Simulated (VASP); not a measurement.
## Sc with PBEsol: from relaxation to properties

What structure and properties does PBEsol give Sc, and how near are they to the measured ones? The steps: full relaxation (PBEsol), second relaxation, density, ELF and potential (PBEsol), bands along the symmetry lines (PBEsol), total and projected DOS (PBEsol) and vibrations at Γ (PBEsol). The start is a cell from a database of measured crystal structures.

Main program and level: VASP 6.6.1; PBEsol; plane waves and PAW (Sc_sv).

The experiments to compare with:

For Sc, hcp (literature value), “Electronic structure investigation of the cubic inverse perovskite Sc3AlN” (2011, arxiv:1112.2697) quotes earlier work: lattice constant a (hexagonal a) 3.31 Å [Literature experimental value used as calculation input; sample form not stated].

## 1. The structure

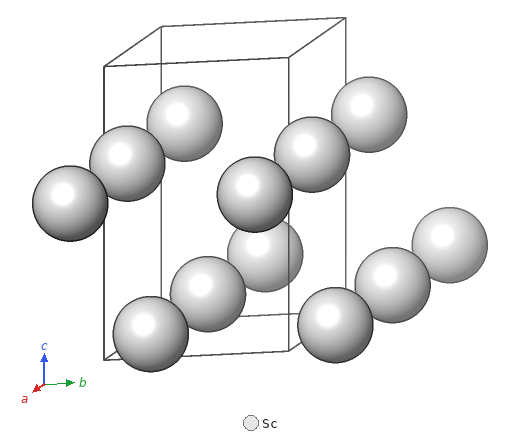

Start, viewed slightly off an axis; scandium white. 3×2×1 cells are drawn.

## 2. Full relaxation (PBEsol)

Properties are meant for the cell that this level of theory prefers, so cell and atoms are relaxed first (ISIF = 3) until forces and stress are small; EDIFFG sets the threshold. PBEsol restores the gradient expansion of exchange and is tuned for the cells of solids.

File INCAR:

```
SYSTEM = Sc
PREC = Accurate
ENCUT = 400
EDIFF = 1E-06
NELM = 100
ISMEAR = 1
SIGMA = 0.2
LREAL = .FALSE.
ALGO = Normal
GGA = PS
NBANDS = 17
LASPH = .TRUE.
LORBIT = 11
LWAVE = .FALSE.
LCHARG = .FALSE.
KPAR = 2
IBRION = 2
NSW = 60
ISIF = 3
EDIFFG = -0.01
```

File POSCAR:

```
Sc
1.0
    3.3090000000      0.0000000000      0.0000000000
   -1.6545000000      2.8656780611      0.0000000000
    0.0000000000      0.0000000000      5.2733000000
Sc
2
Direct
    0.3333333333      0.6666666667      0.2500000000
    0.6666666667      0.3333333333      0.7500000000
```

File KPOINTS:

```
Automatic mesh
0
Gamma
9 9 5
0 0 0
```

PAW data sets: Sc_sv (PBE family, release 64).

Run with:

```sh
$ mpirun -np 2 vasp_std
```

What it wrote:

```text
[banner, memory and clock lines left out]
running    2 mpi-ranks, on    1 nodes
 distrk:  each k-point on    1 cores,    2 groups
 distr:  one band on    1 cores,    1 groups

 POSCAR found type information on POSCAR Sc
 POSCAR found :  1 types and       2 ions
|                                                                             |
|               ----> ADVICE to this user running VASP <----                  |
|                                                                             |
|     You enforced a specific xc type in the INCAR file but a different       |
|     [... a line on the potential file left out ...]
|     I HOPE YOU KNOW WHAT YOU ARE DOING!                                     |
|                                                                             |

 LDA part: xc-table for (Slater+PW92), standard interpolation
 POSCAR, INCAR and KPOINTS ok, starting setup
 FFT: planning ... GRIDC
 FFT: planning ... GRID_SOFT
 FFT: planning ... GRID
 WAVECAR not read
 entering main loop
       N       E                     dE             d eps       ncg     rms          rms(c)
DAV:   1     0.324318478362E+03    0.32432E+03   -0.98456E+03  1240   0.113E+03
DAV:   2     0.295991922748E+01   -0.32136E+03   -0.31568E+03  1552   0.558E+02
DAV:   3    -0.144884897418E+02   -0.17448E+02   -0.17011E+02  2037   0.145E+02
DAV:   4    -0.147778374882E+02   -0.28935E+00   -0.28697E+00  1774   0.174E+01
DAV:   5    -0.147836437520E+02   -0.58063E-02   -0.58052E-02  2095   0.243E+00    0.782E+00
DAV:   6    -0.133747655261E+02    0.14089E+01   -0.32250E+00  1599   0.205E+01    0.229E+00
DAV:   7    -0.131957808379E+02    0.17898E+00   -0.80383E-01  1636   0.918E+00    0.884E-01
DAV:   8    -0.131843193995E+02    0.11461E-01   -0.37218E-02  1657   0.253E+00    0.278E-01
DAV:   9    -0.131822205152E+02    0.20989E-02   -0.11269E-02  1678   0.111E+00    0.209E-02
DAV:  10    -0.131822396139E+02   -0.19099E-04   -0.12341E-04  1906   0.156E-01    0.871E-03
DAV:  11    -0.131822370784E+02    0.25355E-05   -0.45759E-06  1478   0.190E-02    0.283E-03
DAV:  12    -0.131822385563E+02   -0.14779E-05   -0.10167E-06  1266   0.122E-02    0.903E-04
DAV:  13    -0.131822384532E+02    0.10311E-06   -0.81688E-08   943   0.484E-03
   1 F= -.13182238E+02 E0= -.13180275E+02  d E =-.131822E+02
 curvature:   0.00 expect dE= 0.000E+00 dE for cont linesearch  0.000E+00
 trial: gam= 0.00000 g(F)=  0.211E-47 g(S)=  0.640E-01 ort = 0.000E+00 (trialstep = 0.100E+01)
 search vector abs. value=  0.640E-01
 bond charge predicted
       N       E                     dE             d eps       ncg     rms          rms(c)
DAV:   1    -0.141354475702E+02   -0.95321E+00   -0.27826E+01  1512   0.764E+01    0.671E+00
DAV:   2    -0.133036249574E+02    0.83182E+00   -0.21953E+00  1554   0.188E+01    0.212E+00
DAV:   3    -0.132128120766E+02    0.90813E-01   -0.43549E-01  1684   0.776E+00    0.923E-01
DAV:   4    -0.132106516020E+02    0.21605E-02   -0.21614E-02  1958   0.181E+00    0.210E-01
DAV:   5    -0.132099425070E+02    0.70909E-03   -0.46079E-03  1718   0.834E-01    0.280E-02
DAV:   6    -0.132099415889E+02    0.91807E-06   -0.14327E-04  2052   0.177E-01    0.707E-03
DAV:   7    -0.132099420692E+02   -0.48031E-06   -0.52508E-06  1718   0.293E-02
   2 F= -.13209942E+02 E0= -.13207796E+02  d E =-.277036E-01
[...]
3 F= -.13210614E+02 E0= -.13208477E+02  d E =-.283754E-01
[...]
4 F= -.13211902E+02 E0= -.13209685E+02  d E =-.128784E-02
 trial-energy change:   -0.001288  1 .order   -0.001289   -0.001787   -0.000790
 step:   1.7466(harm=  1.7466)  dis= 0.00000  next Energy=   -13.212216 (dE=-0.160E-02)
 bond charge predicted
       N       E                     dE             d eps       ncg     rms          rms(c)
DAV:   1    -0.132142673745E+02   -0.23660E-02   -0.25792E-01  1282   0.100E+01    0.361E-01
DAV:   2    -0.132133116034E+02    0.95577E-03   -0.18419E-02  1818   0.198E+00    0.219E-01
DAV:   3    -0.132122247777E+02    0.10868E-02   -0.32243E-03  2245   0.746E-01    0.371E-02
DAV:   4    -0.132122061922E+02    0.18585E-04   -0.20285E-04  1835   0.198E-01    0.187E-02
DAV:   5    -0.132122036734E+02    0.25189E-05   -0.82019E-06  1555   0.452E-02    0.660E-03
DAV:   6    -0.132122039671E+02   -0.29373E-06   -0.92495E-07   858   0.157E-02
   5 F= -.13212204E+02 E0= -.13209942E+02  d E =-.159012E-02
 curvature:  -0.90 expect dE=-0.103E-06 dE for cont linesearch -0.925E-07
 trial: gam= 0.00000 g(F)=  0.561E-47 g(S)=  0.115E-06 ort =-0.139E-04 (trialstep = 0.113E+01)
 search vector abs. value=  0.115E-06
 reached required accuracy - stopping structural energy minimisation
```

Wall time 16 s (2 MPI ranks of Intel Xeon 6975P-C (Granite Rapids), shared host); peak memory 0.29 GiB; 28 s of CPU time.

Lines that name or quote the potential files are left out of all logs, and their timing lines are given in words.

OUTCAR, selected parts (step 2):

```text
ion  position               nearest neighbor table
   1  0.333  0.667  0.250-   2 3.26   2 3.26   2 3.26   2 3.26   2 3.26   2 3.26
   2  0.667  0.333  0.750-   1 3.26   1 3.26   1 3.26   1 3.26   1 3.26   1 3.26

  LATTYP: Found a hexagonal cell.
 ALAT       =     3.3090000000
 C/A-ratio  =     1.5936234512

 Subroutine GETGRP returns: Found 24 space group operations
 (whereof 12 operations were pure point group operations)

The static configuration has the point symmetry D_3d.
 The point group associated with its full space group is D_6h.

 Found     36 irreducible k-points:

   k-points           NKPTS =     36   k-points in BZ     NKDIM =     36   number of bands    NBANDS=     17

   dimension x,y,z NGX =    24 NGY =   24 NGZ =   36
   dimension x,y,z NGXF=    48 NGYF=   48 NGZF=   72

   ENCUT  =  400.0 eV  29.40 Ry    5.42 a.u.   5.40  5.40  8.60*2*pi/ulx,y,z

   NELECT =      22.0000    total number of electrons

 k-points in reciprocal lattice and weights: Automatic mesh
   0.00000000  0.00000000  0.00000000       0.002
   0.11111111 -0.00000000  0.00000000       0.015
   0.22222222  0.00000000  0.00000000       0.015
   0.33333333  0.00000000  0.00000000       0.015
   0.44444444  0.00000000  0.00000000       0.015
   0.11111111  0.11111111  0.00000000       0.015
   0.22222222  0.11111111  0.00000000       0.030
   0.33333333  0.11111111  0.00000000       0.030
   0.44444444  0.11111111  0.00000000       0.015
[...]
0.33333333  0.22222222  0.40000000       0.059
   0.33333333  0.33333333  0.40000000       0.010

 average (electrostatic) potential at core
       1 -46.7272       2 -46.7272

 E-fermi :   3.8192

 k-point     1 :       0.0000    0.0000    0.0000
  band No.  band energies     occupation
    ...
      6     -23.7685      2.00000
      7     -23.7685      2.00000
      8     -23.7345      2.00000
      9      -1.3957      2.00000
     10       2.1180      2.00000
     11       4.5588     -0.00000
     12       5.4475     -0.00000
     13       5.4475     -0.00000
     14       5.7452     -0.00000
     15       5.9305     -0.00000
    ...

 k-point     2 :       0.1111   -0.0000    0.0000
  band No.  band energies     occupation
    ...
      6     -23.8051      2.00000
      7     -23.7728      2.00000
      8     -23.7434      2.00000
      9      -1.1188      2.00000
     10       2.3436      2.00000
     11       4.3007     -0.00346
     12       5.0278     -0.00000
     13       5.6520     -0.00000
     14       5.7536     -0.00000
     15       6.0037     -0.00000
    ...

 k-point     3 :       0.2222    0.0000    0.0000
  band No.  band energies     occupation
    ...
      7     -23.7851      2.00000
      8     -23.7703      2.00000
      9      -0.3395      2.00000
     10       2.8657      2.00000
     11       3.7955      1.19890
     12       4.3873     -0.00044
     13       5.4280     -0.00000
     14       5.6731     -0.00000
     15       5.6924     -0.00000
     16       6.2276     -0.00000
    ...

  Total       -0.0005881     -0.0005881      0.0020180      0.0000000      0.0000000     -0.0000000
  in kB       -0.0199212     -0.0199212      0.0683513      0.0000000      0.0000000     -0.0000000
  external PRESSURE =       0.0095030 kB  Pullay stress =       0.0000000 kB

  energy-cutoff  :      400.00
  volume of cell :       47.30
      direct lattice vectors                 reciprocal lattice vectors
     3.276556312 -0.000000000 -0.000000000     0.305198478  0.176206424  0.000000000
    -1.638278156  2.837581003  0.000000000     0.000000000  0.352412847  0.000000000
     0.000000000  0.000000000  5.087611535     0.000000000  0.000000000  0.196555887

 POSITION                                       TOTAL-FORCE (eV/Angst)
 -----------------------------------------------------------------------------------
     -0.00000      1.89172      1.27190         0.000000     -0.000000      0.000000
      1.63828      0.94586      3.81571        -0.000000      0.000000     -0.000000
 -----------------------------------------------------------------------------------
    total drift:                               -0.000000      0.000000     -0.000000

  FREE ENERGIE OF THE ION-ELECTRON SYSTEM (eV)
  ---------------------------------------------------
  free  energy   TOTEN  =       -13.2122039671 eV

  energy  without entropy=      -13.2054167548  energy(sigma->0) =      -13.20994156

 reached required accuracy - stopping structural energy minimisation

 total charge
# of ion       s       p       d       tot
------------------------------------------
    1        2.285   6.109   1.031   9.425
    2        2.285   6.109   1.031   9.425
--------------------------------------------------
tot          4.569  12.219   2.062  18.851

[... 3 further parts left out ...]
```

The k-mesh is coarse for a metal. The PAW data sets were made with PBE, which is usual practice but a small mismatch for other functionals. The run keeps the 24 symmetry operations of its start, so it cannot find a distortion of lower symmetry.

The steps of the relaxation:

```csv
step,energy less that of the first step (eV),largest force (eV/Å),pressure (GPa),volume (Å³)
1,0.0000,0.0000,-2.90,50.00
2,-0.0277,0.0000,0.66,46.80
3,-0.0284,0.0000,0.15,47.20
4,-0.0297,0.0000,0.07,47.26
5,-0.0300,0.0000,0.00,47.30
```

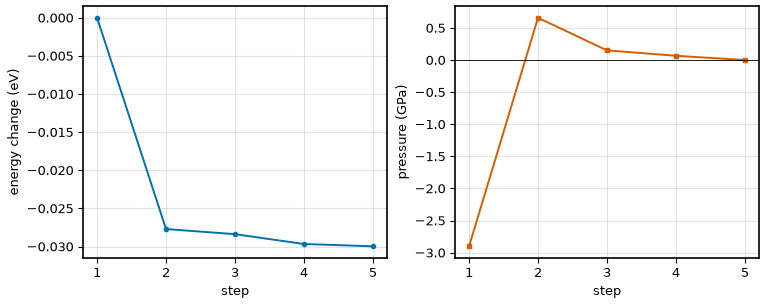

Energy and pressure along the relaxation.

```csv
"conventional cell, symmetrised",before,after,change
a (Å),3.309,3.277,-1.0 %
b (Å),3.309,3.277,-1.0 %
c (Å),5.273,5.088,-3.5 %
volume (Å³/atom),25.00,23.65,-5.4 %
```

The relaxed structure:

```
Sc
1.0
     3.27656    0.00000    0.00000
    -1.63828    2.83758    0.00000
     0.00000    0.00000    5.08761
Sc
2
Direct
  0.33333 0.66667 0.25000
  0.66667 0.33333 0.75000
```

Numbers from this step:

```
electrons                       : 22
bands                           : 17
irreducible k-points            : 36
symmetry operations             : 24
free energy (TOTEN)             : -13.21 eV
energy at zero smearing         : -13.21 eV
Fermi energy                    : 3.819 eV
pressure                        : 9.50e-4 GPa
metallic                        : yes
SCF cycles over all ionic steps : 38
```

It ends with forces that vanish by symmetry and a pressure of 0.00 GPa. The volume lies -5.4 % from that of the database's start, which holds the thermal and zero-point expansion of its experiment.

## 3. Second relaxation

The basis stayed that of the start cell while the cell moved. A rerun from the cell reached resets it; the error of the finite cutoff stays.

INCAR is that of step 2.

File POSCAR:

```
Sc
1.0
    3.2765563120      0.0000000000      0.0000000000
   -1.6382781560      2.8375810031      0.0000000000
    0.0000000000      0.0000000000      5.0876115349
Sc
2
Direct
    0.3333333333      0.6666666667      0.2500000000
    0.6666666667      0.3333333333      0.7500000000
```

KPOINTS is that of step 2.

Run with:

```sh
$ mpirun -np 2 vasp_std
```

What it wrote:

```text
[banner, memory and clock lines left out]
running    2 mpi-ranks, on    1 nodes
 distrk:  each k-point on    1 cores,    2 groups
 distr:  one band on    1 cores,    1 groups

 POSCAR found type information on POSCAR Sc
 POSCAR found :  1 types and       2 ions
 [... a notice as in an earlier step ...]

 LDA part: xc-table for (Slater+PW92), standard interpolation
 POSCAR, INCAR and KPOINTS ok, starting setup
 FFT: planning ... GRIDC
 FFT: planning ... GRID_SOFT
 FFT: planning ... GRID
 WAVECAR not read
 entering main loop
       N       E                     dE             d eps       ncg     rms          rms(c)
DAV:   1     0.306793465435E+03    0.30679E+03   -0.10072E+04  1240   0.113E+03
DAV:   2     0.112108703420E+01   -0.30567E+03   -0.30034E+03  1520   0.556E+02
DAV:   3    -0.144370815718E+02   -0.15558E+02   -0.15023E+02  1993   0.142E+02
DAV:   5    -0.147028338218E+02   -0.28302E-02   -0.28300E-02  2080   0.191E+00    0.824E+00
DAV:   6    -0.133975677384E+02    0.13053E+01   -0.29368E+00  1587   0.199E+01    0.246E+00
DAV:   7    -0.132233873860E+02    0.17418E+00   -0.75307E-01  1644   0.914E+00    0.838E-01
DAV:   8    -0.132119461662E+02    0.11441E-01   -0.28874E-02  1631   0.226E+00    0.251E-01
DAV:   9    -0.132104410651E+02    0.15051E-02   -0.78328E-03  1686   0.950E-01    0.189E-02
DAV:  10    -0.132104562855E+02   -0.15220E-04   -0.93852E-05  1921   0.133E-01    0.771E-03
DAV:  11    -0.132104535055E+02    0.27799E-05   -0.27502E-06  1486   0.179E-02    0.233E-03
DAV:  12    -0.132104549578E+02   -0.14522E-05   -0.60624E-07  1159   0.111E-02    0.921E-04
DAV:  13    -0.132104547865E+02    0.17132E-06   -0.93138E-08   967   0.501E-03
   1 F= -.13210455E+02 E0= -.13208192E+02  d E =-.132105E+02
 curvature:   0.00 expect dE= 0.000E+00 dE for cont linesearch  0.000E+00
 trial: gam= 0.00000 g(F)=  0.413E-48 g(S)=  0.580E-05 ort = 0.000E+00 (trialstep = 0.100E+01)
 search vector abs. value=  0.580E-05
 reached required accuracy - stopping structural energy minimisation
```

Wall time 5.2 s (2 MPI ranks); peak memory 0.28 GiB.

Parts of OUTCAR (step 3):

```text
  LATTYP: Found a hexagonal cell.
 ALAT       =     3.2765563120
 C/A-ratio  =     1.5527312979

 Found     36 irreducible k-points:

   ENCUT  =  400.0 eV  29.40 Ry    5.42 a.u.   5.34  5.34  8.30*2*pi/ulx,y,z

   NELECT =      22.0000    total number of electrons

 E-fermi :   3.8193

 k-point     1 :       0.0000    0.0000    0.0000
  band No.  band energies     occupation
    ...
      6     -23.7685      2.00000
      7     -23.7685      2.00000
      8     -23.7346      2.00000
      9      -1.3956      2.00000
     10       2.1181      2.00000
     11       4.5589     -0.00000
     12       5.4476     -0.00000
     13       5.4476     -0.00000
     14       5.7453     -0.00000
     15       5.9307     -0.00000
    ...

 k-point     2 :       0.1111    0.0000    0.0000
  band No.  band energies     occupation
    ...
      6     -23.8051      2.00000
      7     -23.7728      2.00000
      8     -23.7436      2.00000
      9      -1.1187      2.00000
     10       2.3436      2.00000
     11       4.3007     -0.00347
     12       5.0279     -0.00000
     13       5.6521     -0.00000
     14       5.7538     -0.00000
     15       6.0038     -0.00000
    ...

  Total       -0.0085783     -0.0085783     -0.0096674      0.0000000      0.0000000      0.0000000
  in kB       -0.2905562     -0.2905562     -0.3274460      0.0000000      0.0000000      0.0000000
  external PRESSURE =      -0.3028528 kB  Pullay stress =       0.0000000 kB

  energy-cutoff  :      400.00
  volume of cell :       47.30
      direct lattice vectors                 reciprocal lattice vectors
     3.276556312  0.000000000  0.000000000     0.305198478  0.176206424  0.000000000
    -1.638278156  2.837581003  0.000000000     0.000000000  0.352412847  0.000000000
     0.000000000  0.000000000  5.087611535     0.000000000  0.000000000  0.196555887

 POSITION                                       TOTAL-FORCE (eV/Angst)
 -----------------------------------------------------------------------------------
     -0.00000      1.89172      1.27190        -0.000000     -0.000000      0.000000
      1.63828      0.94586      3.81571         0.000000      0.000000      0.000000
 -----------------------------------------------------------------------------------
    total drift:                               -0.000000      0.000000     -0.000000

  FREE ENERGIE OF THE ION-ELECTRON SYSTEM (eV)
  ---------------------------------------------------
  free  energy   TOTEN  =       -13.2104547865 eV

  energy  without entropy=      -13.2036658268  energy(sigma->0) =      -13.20819180

 total charge
# of ion       s       p       d       tot
------------------------------------------
    1        2.285   6.110   1.031   9.425
    2        2.285   6.110   1.031   9.425
--------------------------------------------------
tot          4.569  12.219   2.062  18.851

[... 5 parts as in an earlier step ...]

[... 7 further parts left out ...]
```

Little changed from the start: no atom moved by 0.005 Å and no cell edge by 0.1 %.

This step gave:

* pressure: -0.03029 GPa
* SCF cycles over all ionic steps: 13

It ends with forces that vanish by symmetry and a pressure of -0.03 GPa. The volume moved by under 0.01 %: the run met its threshold at the first step.

(Part 1 of 3 ends here.)

[Lines on the potential files, build, host, timing and source positions are cut from VASP's logs without a mark.]

[Logs are printed without paths, hosts, clocks, repeated set-up lines and the standing remarks that a program may print on its own settings, such as how far it seeks lower states.]

[Hosts, paths, dates, database ids (printed as entryN), source tags and the programs' standing remarks are cut or masked in the printed files.]

[A measured line is paired with the nearest computed mode of its activity, which favours agreement.]

[In band tables of VASP the shares of atoms and orbitals are scaled to a sum of 1 inside the atoms' spheres.]
